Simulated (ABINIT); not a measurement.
# Run report: LaTe, phonon bands calculation (part 1 of 4)

LaTe (Fm-3m, 2 atoms in the cell), computed with Kohn-Sham DFT of a periodic cell, PBEsol, JTH PAW PBE v2.0, no spin polarisation (ABINIT 10.8.3).

The structure derives from an entry of the Crystallography Open Database.

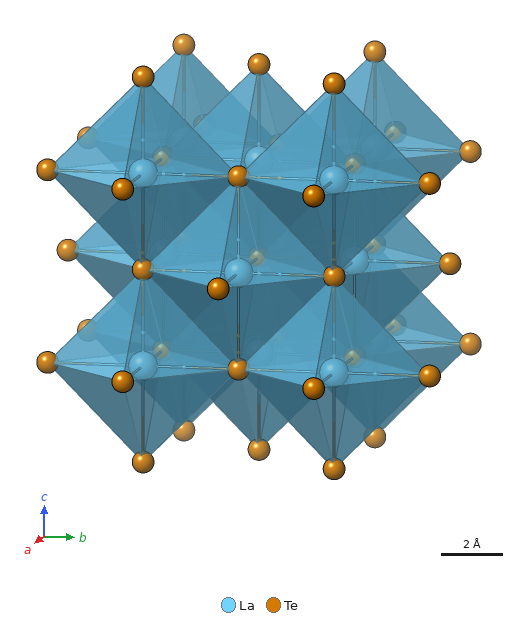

Figure 1. The input geometry (polyhedral view of the cell 4 times as large as that of the calculation, set on its symmetry axes, seen slightly off an axis; polyhedra are completed across the faces of the cell). An atom can appear more than once, as a periodic image.

## The input
```
# Datasets
ndtset 4

# Pseudopotentials
pp_dirpath "./"
pseudos "La.GGA_PBE-JTH.xml, Te.GGA_PBE-JTH.xml"

# Structure
acell 3*1.0 Angstrom
rprim
     0.0000000000     3.2180000000     3.2180000000
     3.2180000000     0.0000000000     3.2180000000
     3.2180000000     3.2180000000     0.0000000000
ntypat 2
znucl 57 52
natom 2
typat 1 2
xred
            0.0            0.0            0.0
            1/2            1/2            1/2

# Plane-wave basis
ecut 15.0
pawecutdg 30.0
pawxcdev 0

# k points
ngkpt 4 4 4
nshiftk 4
shiftk
     0.5000000000     0.5000000000     0.5000000000
     0.5000000000     0.0000000000     0.0000000000
     0.0000000000     0.5000000000     0.0000000000
     0.0000000000     0.0000000000     0.5000000000

# Exchange and correlation
ixc -116133

# Bands and occupations
nband 20
occopt 3
tsmear 0.00183747

# SCF cycle
nstep 80

# Output
prteig 0
prtebands 0
prtwf 0
prtden 0
prtpot 0

# Dataset 1: ground state
kptopt1 1
tolvrs1 1.0e-11
prtwf1 1
tolwfr1 1.0e-14
nbdbuf1 4
nline1 6

# Dataset 2: response at q = 0 to atomic displacements
rfphon2 1
rfatpol2 1 2
rfdir2 1 1 1
getwfk2 1
kptopt2 2
nqpt2 1
qpt2 0.0 0.0 0.0
tolvrs2 1.0e-8

# Dataset 3: atomic displacements at q = 0.5 0.0 0.0
rfphon3 1
rfatpol3 1 2
rfdir3 1 1 1
getwfk3 1
kptopt3 3
nqpt3 1
qpt3 1/2 0.0 0.0
tolvrs3 1.0e-8

# Dataset 4: atomic displacements at q = 0.5 0.5 0.0
rfphon4 1
rfatpol4 1 2
rfdir4 1 1 1
getwfk4 1
kptopt4 3
nqpt4 1
qpt4 1/2 1/2 0.0
tolvrs4 1.0e-8
```

## File mrgddb.in
```
merged_DDB
LaTe
4
runo_DS1_DDB
runo_DS2_DDB
runo_DS3_DDB
runo_DS4_DDB
```

## File anaddb.abi
```
ddb_filepath "merged_DDB"
output_file "anaddb.abo"
outdata_prefix "ana"
asr 1
chneut 0
dipdip 0
dieflag 0
enunit 0
ifcflag 1
brav 1
ngqpt 2 2 2
nqshft 1
q1shft 0.0 0.0 0.0
nqpath 10
ndivsm 6
qpath
     0.0000000000     0.0000000000     0.0000000000
     0.5000000000     0.0000000000     0.5000000000
     0.5000000000     0.2500000000     0.7500000000
     0.3750000000     0.3750000000     0.7500000000
     0.0000000000     0.0000000000     0.0000000000
     0.5000000000     0.5000000000     0.5000000000
     0.6250000000     0.2500000000     0.6250000000
     0.5000000000     0.2500000000     0.7500000000
     0.5000000000     0.5000000000     0.5000000000
     0.3750000000     0.3750000000     0.7500000000
prtdos 2
ng2qpt 20 20 20
dosdeltae 2.0e-5
```

Machine: 1 thread of Intel Xeon (Granite Rapids), 32 GiB of memory available, shared host.

Run as:
```bash
abinit run.abi > log 2>&1
mrgddb < mrgddb.in > mrgddb.log 2>&1
anaddb anaddb.abi > anaddb.log 2>&1
```

## Log
```
.Version 10.8.3 of ABINIT
 DATASET    1 : space group Fm -3 m (#225); Bravais cF (face-center cubic)
================================================================================
 Values of the parameters that define the memory need for DATASET  1.
     intxc =       0    ionmov =       0      iscf =      17    lmnmax =      32
     lnmax =       8     mgfft =      30  mpssoang =       4    mqgrid =    3001
     natom =       2  nloc_mem =       2    nspden =       1   nspinor =       1
    nsppol =       1      nsym =      48    n1xccc =       1    ntypat =       2
    occopt =       3   xclevel =       2
       mpw =        1260          nfft =       27000          nkpt =          10
 PAW method is used; the additional fine FFT grid is defined by:
   mgfftf=        45    nfftf =     91125
================================================================================
================================================================================

 DATASET    2 : space group Fm -3 m (#225); Bravais cF (face-center cubic)
================================================================================
 Values of the parameters that define the memory need for DATASET  2 (RF).
     intxc =       0      iscf =       7    lmnmax =      32     lnmax =       8
     mgfft =      30  mpssoang =       4    mqgrid =    3001     natom =       2
  nloc_mem =       2    nspden =       1   nspinor =       1    nsppol =       1
      nsym =      48    n1xccc =       1    ntypat =       2    occopt =       3
   xclevel =       2
      nfft =       27000          nkpt =         128
================================================================================
================================================================================

 DATASET    3 : space group Fm -3 m (#225); Bravais cF (face-center cubic)
================================================================================
 Values of the parameters that define the memory need for DATASET  3 (RF).
     intxc =       0      iscf =       7    lmnmax =      32     lnmax =       8
     mgfft =      32  mpssoang =       4    mqgrid =    3001     natom =       2
  nloc_mem =       2    nspden =       1   nspinor =       1    nsppol =       1
      nsym =      48    n1xccc =       1    ntypat =       2    occopt =       3
   xclevel =       2
      nfft =       32768          nkpt =         256
================================================================================
================================================================================

 DATASET    4 : space group Fm -3 m (#225); Bravais cF (face-center cubic)
================================================================================
 Values of the parameters that define the memory need for DATASET  4 (RF).
     intxc =       0      iscf =       7    lmnmax =      32     lnmax =       8
     mgfft =      32  mpssoang =       4    mqgrid =    3001     natom =       2
  nloc_mem =       2    nspden =       1   nspinor =       1    nsppol =       1
      nsym =      48    n1xccc =       1    ntypat =       2    occopt =       3
   xclevel =       2
      nfft =       32768          nkpt =         256
================================================================================
================================================================================

--------------------------------------------------------------------------------
------------- Echo of variables that govern the present computation ------------
--------------------------------------------------------------------------------
 -outvars: echo values of preprocessed input variables --------
            acell      1.8897261259E+00  1.8897261259E+00  1.8897261259E+00 Bohr
              amu      1.38905500E+02  1.27600000E+02
             ecut      1.50000000E+01 Hartree
           getwfk1          0
           getwfk2          1
           getwfk3          1
           getwfk4          1
             iscf1         17
             iscf2          7
             iscf3          7
             iscf4          7
              ixc     -116133
           jdtset        1    2    3    4
                       outvar_i_n : Printing only first  50 k-points.
           kptopt1          1
           kptopt2          2
           kptopt3          3
           kptopt4          3
         kptrlatt        4   -4    4     -4    4    4     -4   -4    4
          kptrlen      4.86491094E+01
            natom           2
            nband1         20
            nband2         20
            nband3         20
            nband4         20
           nbdbuf1          4
           nbdbuf2          2
           nbdbuf3          2
           nbdbuf4          2
           ndtset           4
            ngfft1         30      30      30
            ngfft2         30      30      30
            ngfft3         32      32      32
            ngfft4         32      32      32
          ngfftdg          45      45      45
             nkpt1         10
             nkpt2        128
             nkpt3        256
             nkpt4        256
            nline1          6
            nline2          4
            nline3          4
            nline4          4
             nqpt1          0
             nqpt2          1
             nqpt3          1
             nqpt4          1
            nstep          80
             nsym          48
           ntypat           2
                       prtocc : prtvol=0, do not print more k-points.
                       prtocc : prtvol=0, do not print more k-points.
                       prtocc : prtvol=0, do not print more k-points.
           occopt           3
        optdriver1          0
        optdriver2          1
        optdriver3          1
        optdriver4          1
        pawecutdg      3.00000000E+01 Hartree
         pawxcdev           0
           prtden           0
        prtebands           0
           prteig           0
            prtwf1          1
            prtwf2          0
            prtwf3          0
            prtwf4          0
              qpt1     0.00000000E+00  0.00000000E+00  0.00000000E+00
              qpt2     0.00000000E+00  0.00000000E+00  0.00000000E+00
              qpt3     5.00000000E-01  0.00000000E+00  0.00000000E+00
              qpt4     5.00000000E-01  5.00000000E-01  0.00000000E+00
           rfphon1          0
           rfphon2          1
           rfphon3          1
           rfphon4          1
            rprim      0.0000000000E+00  3.2180000000E+00  3.2180000000E+00
                       3.2180000000E+00  0.0000000000E+00  3.2180000000E+00
                       3.2180000000E+00  3.2180000000E+00  0.0000000000E+00
           shiftk      5.00000000E-01  5.00000000E-01  5.00000000E-01
          spgroup         225
           tolvrs1     1.00000000E-11
           tolvrs2     1.00000000E-08
           tolvrs3     1.00000000E-08
           tolvrs4     1.00000000E-08
           tolwfr1     1.00000000E-14
           tolwfr2     0.00000000E+00
           tolwfr3     0.00000000E+00
           tolwfr4     0.00000000E+00
           tsmear      1.83747000E-03 Hartree
            typat      1  2
           useylm           1
                       outvars : Printing only first  50 k-points.
           xangst      0.0000000000E+00  0.0000000000E+00  0.0000000000E+00
                       3.2180000000E+00  3.2180000000E+00  3.2180000000E+00
            xcart      0.0000000000E+00  0.0000000000E+00  0.0000000000E+00
                       6.0811386732E+00  6.0811386732E+00  6.0811386732E+00
             xred      0.0000000000E+00  0.0000000000E+00  0.0000000000E+00
                       5.0000000000E-01  5.0000000000E-01  5.0000000000E-01
            znucl       57.00000   52.00000

================================================================================

 chkinp: Checking input parameters for consistency, jdtset=   1.

 chkinp: Checking input parameters for consistency, jdtset=   2.

 chkinp: Checking input parameters for consistency, jdtset=   3.

 chkinp: Checking input parameters for consistency, jdtset=   4.

================================================================================
== DATASET  1 ==================================================================

--- !DatasetInfo
iteration_state: {dtset: 1, }
dimensions: {natom: 2, nkpt: 10, mband: 20, nsppol: 1, nspinor: 1, nspden: 1, mpw: 1260, }
cutoff_energies: {ecut:  15.0, pawecutdg:  30.0, }
electrons: {nelect:   1.70000000E+01, charge:   0.00000000E+00, occopt:   3.00000000E+00, tsmear:   1.83747000E-03, }
meta: {optdriver: 0, ionmov: 0, optcell: 0, iscf: 17, paral_kgb: 0, }
...

 Real(R)+Recip(G) space primitive vectors, cartesian coordinates (Bohr,Bohr^-1):
 R(1)=  0.0000000  6.0811387  6.0811387  G(1)= -0.0822214  0.0822214  0.0822214
 R(2)=  6.0811387  0.0000000  6.0811387  G(2)=  0.0822214 -0.0822214  0.0822214
 R(3)=  6.0811387  6.0811387  0.0000000  G(3)=  0.0822214  0.0822214 -0.0822214
 Unit cell volume ucvol=  4.4976403E+02 bohr^3
 Angles (23,13,12)=  6.00000000E+01  6.00000000E+01  6.00000000E+01 degrees

 Coarse grid specifications (used for wave-functions):

 getcut: wavevector=  0.0000  0.0000  0.0000  ngfft=  30  30  30
         ecut(hartree)=     15.000   => boxcut(ratio)=   2.00305

 Fine grid specifications (used for densities):

 getcut: wavevector=  0.0000  0.0000  0.0000  ngfft=  45  45  45
         ecut(hartree)=     30.000   => boxcut(ratio)=   2.07504

--- Pseudopotential description ------------------------------------------------
- pspini: atom type   1  psp file is ./La.GGA_PBE-JTH.xml
 Pseudopotential format is: paw10
 basis_size (lnmax)=  8 (lmn_size= 32), orbitals=   0   0   1   1   2   2   3   3
 Spheres core radius: rc_sph= 2.51647158
 Shapefunction is SIN type: shapef(r)=[sin(pi*r/rshp)/(pi*r/rshp)]**2
 Radius for shape functions =  1.95079210
 Compensation charge density is not taken into account in XC energy/potential

- pspini: atom type   2  psp file is ./Te.GGA_PBE-JTH.xml
 Pseudopotential format is: paw10
 basis_size (lnmax)=  4 (lmn_size=  8), orbitals=   0   0   1   1
 Spheres core radius: rc_sph= 2.31107438
 Shapefunction is SIN type: shapef(r)=[sin(pi*r/rshp)/(pi*r/rshp)]**2
 Radius for shape functions =  2.10488624
 Compensation charge density is not taken into account in XC energy/potential

   2.95314371E+03                                ecore*ucvol(ha*bohr**3)
--------------------------------------------------------------------------------

================================================================================

--- !BeginCycle
iteration_state: {dtset: 1, }
solver: {iscf: 17, nstep: 80, nline: 6, wfoptalg: 10, }
tolerances: {tolwfr: 1.00E-14, tolvrs: 1.00E-11, }
...

     iter   Etot(hartree)      deltaE(h)  residm     nres2
 ETOT  1  -40.303968426055    -4.030E+01 4.327E-01 6.024E-01
 ETOT  2  -40.480354567437    -1.764E-01 1.972E-05 3.858E-01
 ETOT  3  -40.479701749148     6.528E-04 2.621E-04 9.519E-02
 ETOT  4  -40.479499640015     2.021E-04 4.312E-05 1.187E-03
 ETOT  5  -40.479509092061    -9.452E-06 4.639E-07 6.491E-04
 ETOT  6  -40.479509588627    -4.966E-07 1.061E-07 7.523E-05
 ETOT  7  -40.479509425163     1.635E-07 1.592E-07 2.733E-06
 ETOT  8  -40.479509448287    -2.312E-08 8.270E-10 6.810E-07
 ETOT  9  -40.479509444626     3.662E-09 3.278E-09 1.935E-08
 ETOT 10  -40.479509444975    -3.492E-10 7.652E-12 2.078E-08
 ETOT 11  -40.479509444904     7.041E-11 9.146E-11 9.288E-11
 ETOT 12  -40.479509444912    -7.915E-12 1.746E-13 3.910E-11
 ETOT 13  -40.479509444912     5.684E-13 2.599E-14 1.582E-12
 ETOT 14  -40.479509444912    -4.263E-13 9.559E-15 1.119E-13

 At SCF step   14  max residual=  9.56E-15 < tolwfr=  1.00E-14 AND nres2   =  1.12E-13 < tolvrs=  1.00E-11 =>converged.

 Cartesian components of stress tensor (hartree/bohr^3)
  sigma(1 1)=  3.58765981E-05  sigma(3 2)=  0.00000000E+00
  sigma(2 2)=  3.58765981E-05  sigma(3 1)=  0.00000000E+00
  sigma(3 3)=  3.58765981E-05  sigma(2 1)=  0.00000000E+00

--- !ResultsGS
iteration_state: {dtset: 1, }
comment   : Summary of ground state results
lattice_vectors:
- [  0.0000000,   6.0811387,   6.0811387, ]
- [  6.0811387,   0.0000000,   6.0811387, ]
- [  6.0811387,   6.0811387,   0.0000000, ]
lattice_lengths: [   8.60003,    8.60003,    8.60003, ]
lattice_angles: [ 60.000,  60.000,  60.000, ] # degrees, (23, 13, 12)
lattice_volume:   4.4976403E+02
convergence: {deltae: -4.263E-13, res2:  1.119E-13, residm:  9.559E-15, diffor: null, }
etotal    :  -4.04795094E+01
entropy   :   0.00000000E+00
fermie    :  -1.43391176E-02
cartesian_stress_tensor: # hartree/bohr^3
- [  3.58765981E-05,   0.00000000E+00,   0.00000000E+00, ]
- [  0.00000000E+00,   3.58765981E-05,   0.00000000E+00, ]
- [  0.00000000E+00,   0.00000000E+00,   3.58765981E-05, ]
pressure_GPa:  -1.0555E+00
xred      :
- [  0.0000E+00,   0.0000E+00,   0.0000E+00, La]
- [  5.0000E-01,   5.0000E-01,   5.0000E-01, Te]
cartesian_forces: # hartree/bohr
- [ -0.00000000E+00,  -0.00000000E+00,  -0.00000000E+00, ]
- [ -0.00000000E+00,  -0.00000000E+00,  -0.00000000E+00, ]
force_length_stats: {min:   0.00000000E+00, max:   0.00000000E+00, mean:   0.00000000E+00, }
...

 Integrated electronic density in atomic spheres:
 ------------------------------------------------
 Atom  Sphere_radius  Integrated_density
    1        2.51647          7.92383559
    2        2.31107          3.19326787

================================================================================

 ----iterations are completed or convergence reached----

 Mean square residual over all n,k,spin=   47.809E-16; max=  95.593E-16
 reduced coordinates (array xred) for    2 atoms
       0.000000000000      0.000000000000      0.000000000000
       0.500000000000      0.500000000000      0.500000000000
 rms dE/dt=  0.0000E+00; max dE/dt=  0.0000E+00; dE/dt below (all hartree)
    1       0.000000000000      0.000000000000      0.000000000000
    2       0.000000000000      0.000000000000      0.000000000000

 cartesian coordinates (angstrom) at end:
    1      0.00000000000000     0.00000000000000     0.00000000000000
    2      3.21800000000000     3.21800000000000     3.21800000000000
```

Run time: the ABINIT run behind this needed 19 min on one thread of Intel Xeon 6975P-C (Granite Rapids). The machine was shared with other jobs.
